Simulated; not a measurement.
**Geometry relaxation of Li3AlH6 (part 1 of 2)**

System: Li3AlH6 (R-3, 20 atoms in the cell).
Method: DFT, PBE, plane-wave PAW, default files, scalar-relativistic, no spin polarisation.

The structure derives from an entry of the Crystallography Open Database. It belongs to a series of runs on one base structure; here: ions relaxed at fixed cell. Figures and captions count atoms from 1; the log counts them from 0 in places.

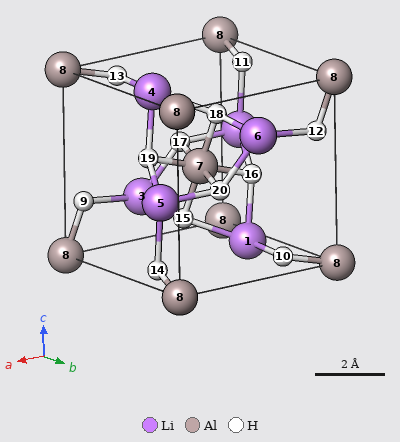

Figure 1. The starting structure (ball-and-stick view of the cell of the calculation, seen at an oblique angle; atoms are numbered from 1 in the order of the input). Near neighbours in the crystal (not all of them lie inside the picture): Li has 6 H at 1.89 to 2.12 Å; Al has 6 H at 1.73 to 1.75 Å; H has 1 Al at 1.73 to 1.75 Å and 3 Li at 1.89 to 2.12 Å.

Summary

| quantity | value |
| --- | --- |
| outcome | converged |
| space group (tolerance 0.01 Å) | R-3 (148) |
| electrons treated | 36 |
| free energy | −2499.1306 eV |
| Fermi energy | 2.527 eV |
| gap on the k-point mesh | 3.58 eV |
| pressure | −0.70 GPa |
| final volume | 178.90 Å³ |
| field gradient V_zz (10²¹ V/m²) | Li −0.0476, Li −0.0476, Li −0.0476, Li −0.0476, Li −0.0476, Li −0.0476, Al −0.42, Al 0.64 (the first 8 of 20 sites) |
| largest force (length of the vector) at the end | 0.012 eV/Å |
| final cell | a = 5.636 Å, b = 5.636 Å, c = 5.636 Å, α = 91.45°, β = 91.45°, γ = 91.45° |
| hardware | 4 threads of Arm Neoverse N1, 54 GiB of memory available, shared host |
| wall time | 14 s (CPU time 52 s) |
| peak memory | 0.58 GiB |

Notes

The program warns: the SCF threshold is looser than advised for the printed stress.

Input
```yaml
crystal:
  lattice:
    - [4.035585, 2.3299460861, 3.171]
    - [-4.035585, 2.3299460861, 3.171]
    - [0.0, -4.6598921722, 3.171]
  atoms:
    - { symbol: Li, position: [0.2487, 0.5595, 0.0651] }
    - { symbol: Li, position: [0.0651, 0.2487, 0.5595] }
    - { symbol: Li, position: [0.5595, 0.0651, 0.2487] }
    - { symbol: Li, position: [0.7513, 0.4405, 0.9349] }
    - { symbol: Li, position: [0.9349, 0.7513, 0.4405] }
    - { symbol: Li, position: [0.4405, 0.9349, 0.7513] }
    - { symbol: Al, position: [0.5, 0.5, 0.5] }
    - { symbol: Al, position: [0.0, 0.0, 0.0] }
    - { symbol: H, position: [0.934, 0.0731, 0.295] }
    - { symbol: H, position: [0.295, 0.934, 0.0731] }
    - { symbol: H, position: [0.0731, 0.295, 0.934] }
    - { symbol: H, position: [0.066, 0.9269, 0.705] }
    - { symbol: H, position: [0.705, 0.066, 0.9269] }
    - { symbol: H, position: [0.9269, 0.705, 0.066] }
    - { symbol: H, position: [0.5482, 0.4138, 0.208] }
    - { symbol: H, position: [0.208, 0.5482, 0.4138] }
    - { symbol: H, position: [0.4138, 0.208, 0.5482] }
    - { symbol: H, position: [0.4518, 0.5862, 0.792] }
    - { symbol: H, position: [0.792, 0.4518, 0.5862] }
    - { symbol: H, position: [0.5862, 0.792, 0.4518] }
kpoints:
  mp_grid: { grid: [5, 5, 5] }
scf:
  occupations: { method: fermi_dirac, width: 0.01 }
hamiltonian:
  xc: pbe
  pseudopotentials: { kind: paw }
output:
  forces: true
  stress: true
  populations: true
  efg:
    quadrupole_moments_barn: { Li: -0.0401, Al: 0.1466, H: 0.00285783 }
    contact_densities: true
relax:
  f_tol: 0.02
  max_steps: 60
```

Command:
```bash
dft run input.yaml --threads 4 --pin off --max-ram 8192MiB --backend cpu --events-out ev --progress --plain --runs-dir out
```

The program's output
```
Warning: output.stress: scf.convergence.dr2_threshold = 1e-7 eV (the SCF's general default) is looser than the 2e-9 eV advised for a printed stress (1e-10 eV for each atom of the cell: 20). What an SCF threshold leaves in a stress goes as its square root, and in the free energy as the threshold itself, and one threshold admits the most on a small cell: of the crystals measured, under no hybrid functional and no lock of the moments, on runs that ended without the residual-converged pass, on stresses that held no estimate of that error, the worst erred by over 100 MPa in a component at 1e-7 eV an atom and by under 5 at 1e-10. Every solve of this run answers to scf.convergence.dr2_threshold, and the tensor of one is reported: a single SCF on the reported geometry and on this run's grids (its basis.xc_grid and basis.ecutrho_ratio typed), with scf.convergence.dr2_threshold at 2e-9 eV or tighter, prints it and tightens no other solve. Else set scf.convergence.dr2_threshold to 2e-9 eV or tighter. The threshold is an SCF's pass mark: one that does not reach it within its budget of iterations ends unconverged, or closes short of it on a stop that the run arms, and scf.convergence.dr2_threshold's page says what that costs each kind of run
Engine: dft, aarch64-unknown-linux-gnu
Pseudopotentials: kind: paw
Pseudopotential: Li, paw, valence charge 3, recommended cutoff 420 eV (normal), Li.paw
Pseudopotential: Al, paw, valence charge 3, recommended cutoff 420 eV (normal), Al.paw
Pseudopotential: H, paw, valence charge 1, recommended cutoff 420 eV (normal), H.paw
Functional definition: PBE
  parameter kappa = 0.804
  parameter beta = 0.06672455060314922
  exchange = pbe_x(kappa = kappa, mu = beta*pi^2/3)
  correlation = pbe_c(beta = beta)
Crystal: 20 atoms, lattice volume = 178.896 Å³
Basis set: ecut = 420 eV, 3509 PW (Γ), exchange–correlation on 80×80×80 points (8 copies of the dense FFT grid, shifted against one another)
Bands: 38, of which v1, the nominal top of the filled ones, is band 18 counted from 1 (17 counted from 0)
Symmetry: 6 space group operations
Space group: R-3 (ITA 148), of the structure as read, at distance tolerance 5.6e-5 Å
k-points: 23 of 125
Non-local potential: Li, projectors of the file, l = 0: 3, l = 1: 2, l = 2: 1
Non-local potential: Al, projectors of the file, l = 0: 2, l = 1: 2, l = 2: 1
Non-local potential: H, projectors of the file, l = 0: 2, l = 1: 1
PAW form: soft (Blöchl's): semilocal exchange-correlation on the pseudo side does not see the compensation charge
PAW one-centre angular grid: Li, 110 points (default); XC on 64 Gauss nodes
PAW one-centre angular grid: Al, 110 points (default); XC on 64 Gauss nodes
PAW one-centre angular grid: H, 110 points (default); XC on 64 Gauss nodes
Initial density: superposition of atomic densities (neutral atoms: chi_scale 0, normalization atom), corrected by the library's trained network
Initial wavefunctions: pseudopotential atomic-orbital guess
Functional: x = pbe(κ = 0.804, μ = 0.2195149727645171), c = pbe(β = 0.06672455060314922)
SCF iter   1: F=—  HF=-2499.116691 eV  |F-HF|=—  |Δ(HF+E_count)|=         —  Δρ=1.75e-3  dr2=9.96e-3  ethr=1.77e-3  ⟨swp⟩=6.0  Hψ=4428  notcnv=0  defer=171
preconditioner: auto → Resta (q_TF=auto, 2.089 Å⁻¹)  ε∞=2.6  [insulator: Δε(μ)=3.613 eV  Ē_g=10.651 eV  σ=0.010 eV  W_gap=1.00  n_scr=26 (ndim 8)  ℏωp=13.6 eV  f_vac=0.000  D(μ)=0.00/eV (n_scr^D=0)  ε∞_Penn≈2.6]
SCF iter   2: F=—  HF=-2499.115903 eV  |F-HF|=—  |Δ(HF+E_count)|=   7.88e-4  Δρ=9.04e-4  dr2=2.49e-3  ethr=2.77e-5  ⟨swp⟩=2.0  Hψ=1188  notcnv=0  defer=330
SCF iter   3: F=—  HF=-2499.116794 eV  |F-HF|=—  |Δ(HF+E_count)|=   8.92e-4  Δρ=1.94e-4  dr2=8.66e-5  ethr=6.92e-6  ⟨swp⟩=2.3  Hψ=949  notcnv=0  defer=330
SCF iter   4: F=—  HF=-2499.116940 eV  |F-HF|=—  |Δ(HF+E_count)|=   1.46e-4  Δρ=2.94e-5  dr2=2.59e-6  ethr=2.78e-8  ⟨swp⟩=2.0  Hψ=2321  notcnv=0
iter 5 did not close the SCF: its close was put off for the readings that it lacked (scf_convergence_deferred on its scf_iter line)
SCF iter   5: F=-2499.116943 eV  HF=-2499.116943 eV  |F-HF|=1.38e-7  |Δ(HF+E_count)|=   2.72e-6  Δρ=5.53e-6  dr2=5.37e-8  ethr=7.19e-9  ⟨swp⟩=2.0  Hψ=820  notcnv=0  defer=330
SCF iter   6: F=-2499.116943 eV  HF=-2499.116943 eV  |F-HF|=1.81e-9  |Δ(HF+E_count)|=   1.59e-7  Δρ=8.62e-7  dr2=1.40e-9  ethr=1.49e-10  ⟨swp⟩=1.0  Hψ=1786  notcnv=0
SCF 1 converged in 6 iterations: F = -2499.116943 eV  dr2 = 1.40e-9
  greatest PAW one-centre occupation: 1.000 electrons in one spin orbital (limit 2), on the Li atom at site 5 (counted from 0), in its partial waves of l = 0
relax step   1: F+E_penalty+E_count = -2499.11694310 eV  Δ(F+E_penalty+E_count) = +0.000e0 eV  max|allowed force component| = 1.169e-1 eV/Å  Δτ_max = 0.0000 Å  (6 SCF iters, dr2 threshold 1.00e-5 eV, accepted)
Initial density: handed on by an earlier stage of this run
Initial wavefunctions: those handed on with the density
iter 1 solved again at ethr=4.47e-5 eV; its pass at ethr=3.10e-3 eV (dr2=1.61e-2 eV) is discarded
SCF iter   1: F=—  HF=-2499.132671 eV  |F-HF|=—  |Δ(HF+E_count)|=         —  Δρ=2.95e-3  dr2=1.64e-2  ethr=4.47e-5  ⟨swp⟩=1.0  Hψ=2536  notcnv=0  defer=327
preconditioner: auto → Resta (q_TF=auto, 2.089 Å⁻¹)  ε∞=2.6  [insulator: Δε(μ)=3.591 eV  Ē_g=10.636 eV  σ=0.010 eV  W_gap=1.00  n_scr=26 (ndim 8)  ℏωp=13.6 eV  f_vac=0.000  D(μ)=0.00/eV (n_scr^D=0)  ε∞_Penn≈2.6]
SCF iter   2: F=—  HF=-2499.128545 eV  |F-HF|=—  |Δ(HF+E_count)|=   4.13e-3  Δρ=1.40e-3  dr2=3.22e-3  ethr=4.47e-5  ⟨swp⟩=2.8  Hψ=900  notcnv=0  defer=327
SCF iter   3: F=—  HF=-2499.127662 eV  |F-HF|=—  |Δ(HF+E_count)|=   8.83e-4  Δρ=1.14e-4  dr2=2.44e-5  ethr=8.95e-6  ⟨swp⟩=2.0  Hψ=938  notcnv=0  defer=327
SCF iter   4: F=—  HF=-2499.127927 eV  |F-HF|=—  |Δ(HF+E_count)|=   2.65e-4  Δρ=1.40e-5  dr2=3.27e-7  ethr=2.37e-9  ⟨swp⟩=3.0  Hψ=2295  notcnv=0
SCF iter   5: F=-2499.127927 eV  HF=-2499.127927 eV  |F-HF|=5.52e-9  |Δ(HF+E_count)|=   2.19e-7  Δρ=2.93e-6  dr2=2.08e-8  ethr=9.09e-10  ⟨swp⟩=2.0  Hψ=2107  notcnv=0
SCF 2 converged in 5 iterations: F = -2499.127927 eV  dr2 = 2.08e-8
relax step   2: F+E_penalty+E_count = -2499.12792676 eV  Δ(F+E_penalty+E_count) = -1.098e-2 eV  max|allowed force component| = 3.549e-2 eV/Å  Δτ_max = 0.0259 Å  (5 SCF iters, dr2 threshold 8.55e-7 eV, accepted)
SCF iter   1: F=—  HF=-2499.130319 eV  |F-HF|=—  |Δ(HF+E_count)|=         —  Δρ=9.72e-4  dr2=1.07e-3  ethr=1.22e-4  ⟨swp⟩=2.8  Hψ=1510  notcnv=0  defer=327
preconditioner: auto → Resta (q_TF=auto, 2.089 Å⁻¹)  ε∞=2.6  [insulator: Δε(μ)=3.584 eV  Ē_g=10.640 eV  σ=0.010 eV  W_gap=1.00  n_scr=26 (ndim 8)  ℏωp=13.6 eV  f_vac=0.000  D(μ)=0.00/eV (n_scr^D=0)  ε∞_Penn≈2.6]
SCF iter   2: F=—  HF=-2499.130263 eV  |F-HF|=—  |Δ(HF+E_count)|=   5.60e-5  Δρ=5.03e-4  dr2=2.86e-4  ethr=2.96e-6  ⟨swp⟩=1.0  Hψ=1058  notcnv=0  defer=327
SCF iter   3: F=—  HF=-2499.130229 eV  |F-HF|=—  |Δ(HF+E_count)|=   3.38e-5  Δρ=1.71e-5  dr2=7.93e-7  ethr=7.93e-7  ⟨swp⟩=2.2  Hψ=804  notcnv=0  defer=327
SCF iter   4: F=—  HF=-2499.130609 eV  |F-HF|=—  |Δ(HF+E_count)|=   3.80e-4  Δρ=7.67e-6  dr2=8.76e-8  ethr=2.78e-10  ⟨swp⟩=4.4  Hψ=2217  notcnv=0
SCF iter   5: F=-2499.130609 eV  HF=-2499.130609 eV  |F-HF|=3.20e-9  |Δ(HF+E_count)|=   7.30e-8  Δρ=1.33e-6  dr2=3.65e-9  ethr=2.43e-10  ⟨swp⟩=1.9  Hψ=2155  notcnv=0
SCF 3 converged in 5 iterations: F = -2499.130609 eV  dr2 = 3.65e-9
relax step   3: F+E_penalty+E_count = -2499.13060875 eV  Δ(F+E_penalty+E_count) = -2.682e-3 eV  max|allowed force component| = 1.028e-2 eV/Å  Δτ_max = 0.0137 Å  (5 SCF iters, accepted)
```

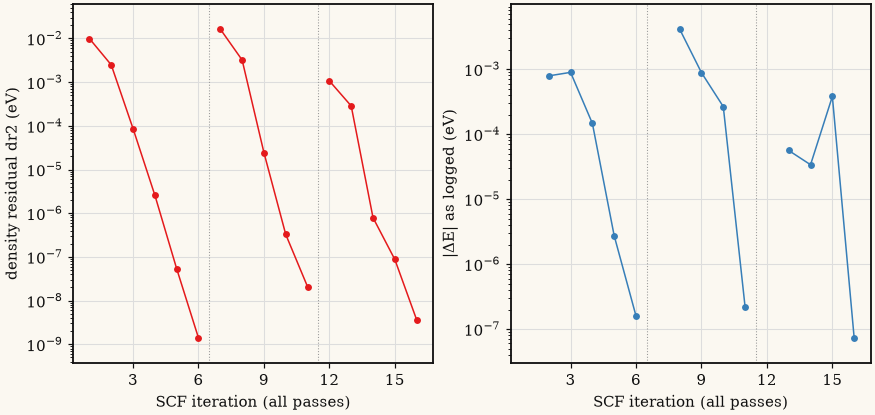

Figure 2. Convergence of the self-consistent field: density residual dr2 and size of the energy change against the SCF iteration. The dotted lines part the SCF passes of the relaxation: geometry steps, rejected trials and re-solves on a re-selected basis. The passes take 6, 5 and 5 iterations.

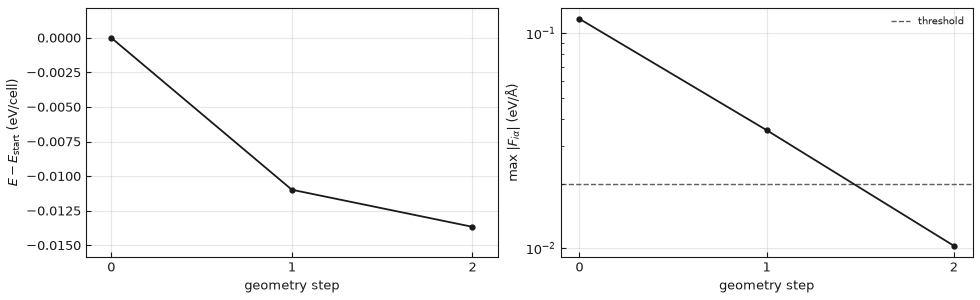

Figure 3. Progress of the relaxation, step by step (the first geometry is step 0 here and step 1 in the log).

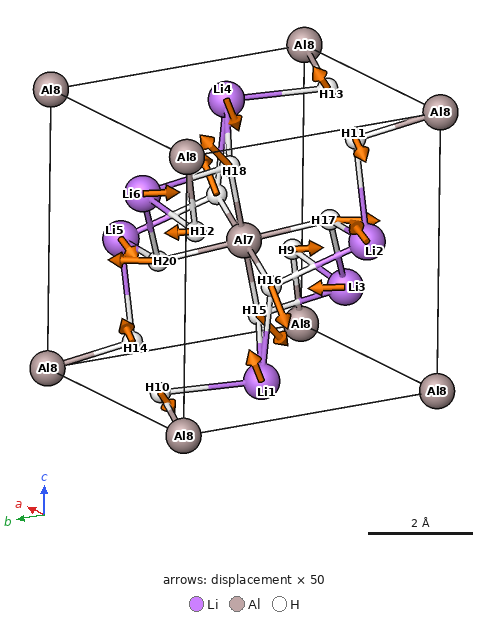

Figure 4. The starting structure with the displacements as orange arrows, magnified 50 times (ball-and-stick view of the cell of the calculation, seen at an oblique angle). The largest moves, 0.020 Å, are those of H15, H16, H17, H18, H19 and H20. Largest moves by element: H 0.020 Å, Li 0.015 Å. Al stays in place. The cell stays as it was. Among the contacts that change: Li1–H16 1.987 → 1.962 Å, Al7–H15 1.734 → 1.752 Å, Li1–H11 1.892 → 1.909 Å, Li1–H10 2.120 → 2.107 Å. The space group stays R-3 (No. 148). After 2 geometry steps the energy has fallen by 13.7 meV per cell of the calculation. The largest force component goes from 0.12 to 0.01 eV/Å. (Atoms are counted from 1 in the order of the input.)

```
NSCF: frozen V_eff on 23 k-points
the band table was solved once a step of the walk had ended and its energy, with any forces and stress, was formed, with the checks that follow a solve (5376 applications of the Hamiltonian). They found nothing against the state; the energy, forces and stress were not computed again (output.eigenvalues in the input reference)
SCF converged after 5 iterations
Free energy (F): -2499.130609 eV
Harris-Foulkes:  -2499.130609 eV  (|F-HF|=3.20e-9)
Internal energy: -2499.130609 eV  (E = F + TS)
E sigma→0 (E₀):  -2499.130609 eV
Fermi energy:    2.526754 eV
--- Per-component energies (eV) ---
  E_band       = -579.839049
  E_kinetic    = 348.166228
  E_local      = -912.445364  (includes V_loc(G=0)·N_el)
  E_nonlocal   = -162.718021
  E_hartree    = 262.168963
  E_xc         = -255.896648
  E_vxc        = -285.616834  (∫ρ·V_xc dr)
  E_paw        = -1067.098246  (= ΣΔE_a)
  E_vpaw       = -91.548554  (= ΣTr[D̂ρ^β])
  E_aug_tail   = -0.014766  (compensation charges beyond the density's cutoff)
  E_ewald      = -711.292756
  E_smearing   = -0.000000  (= −TS)
  E_closure    = 0.000000  (closes the sum)
  Σ components = -2499.130609   (vs F -2499.130609, Δ=0.00e0)
--- Forces (eV/Å), atoms counted from 1 ---
  atom   1  Li    -0.00704368    -0.00281511     0.00321061
  atom   2  Li     0.00595980    -0.00469245     0.00321061
  atom   3  Li     0.00108388     0.00750756     0.00321061
  atom   4  Li     0.00704368     0.00281511    -0.00321061
  atom   5  Li    -0.00595980     0.00469245    -0.00321061
  atom   6  Li    -0.00108388    -0.00750756    -0.00321061
  atom   7  Al    -0.00000000     0.00000000    -0.00000000
  atom   8  Al     0.00000000     0.00000000    -0.00000000
  atom   9  H     -0.00028571     0.00200680    -0.00742407
  atom  10  H     -0.00159508    -0.00125083    -0.00742407
  atom  11  H      0.00188079    -0.00075597    -0.00742407
  atom  12  H      0.00028571    -0.00200680     0.00742407
  atom  13  H      0.00159508     0.00125083     0.00742407
  atom  14  H     -0.00188079     0.00075597     0.00742407
  atom  15  H      0.00462578    -0.00920277     0.00636318
  atom  16  H      0.00565694     0.00860742     0.00636318
  atom  17  H     -0.01028272     0.00059534     0.00636318
  atom  18  H     -0.00462578     0.00920277    -0.00636318
  atom  19  H     -0.00565694    -0.00860742    -0.00636318
  atom  20  H      0.01028272    -0.00059534    -0.00636318
  max |Σ_I F_I| component: 3.47e-18 eV/Å
--- Stress (GPa, compression-positive) ---
       -0.743518      -0.000007      -0.000000
        0.000007      -0.743518      -0.000000
       -0.000000      -0.000000      -0.624379
  P = ⅓ Tr σ = -0.7038 GPa (-7.038 kbar)
```
